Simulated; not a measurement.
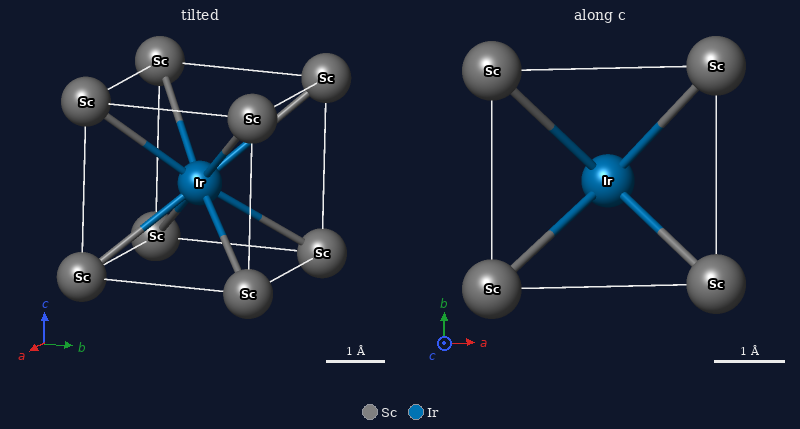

This ball-and-stick model is shown slightly off an axis and along the c axis. The box is the unit cell; atoms on or close to its faces, edges and corners are drawn wherever they repeat. Cell: a = 3.251 Å, b = 3.156 Å, c = 3.079 Å, α = 89.86°, β = 93.48°, γ = 88.72°.

- The solid is ScIr.
- Space group: P1, with no symmetry beyond the lattice.
- It is a distorted form of a primitive cubic structure, space group Pm-3m (No. 221) within 0.45 Å: caesium chloride (CsCl, B2) type.
- In the cell are 1 Sc, 1 Ir, which makes 1 formula unit.
- Each Sc is bonded to eight Ir in a distorted cubic arrangement at about 2.6 to 2.9 Å. The Ir atoms are each bonded to eight Sc in a distorted cubic arrangement at about 2.6 to 2.9 Å. Not all metal-metal contacts are counted.
- The bonds build a three-dimensional framework.

The cell started as a structure as deposited in the Crystallography Open Database. The cell was then strained or its atoms displaced on purpose. It went into a calculation with the program.

At this level of theory the cell isn't at rest (compressed, at 14 GPa), so its distances can differ from those at equilibrium, the more so the softer the solid.

The PBE single point behind this (2 atoms in its input) needed 25 s of wall time on one thread (processor not recorded). The program was a development build.
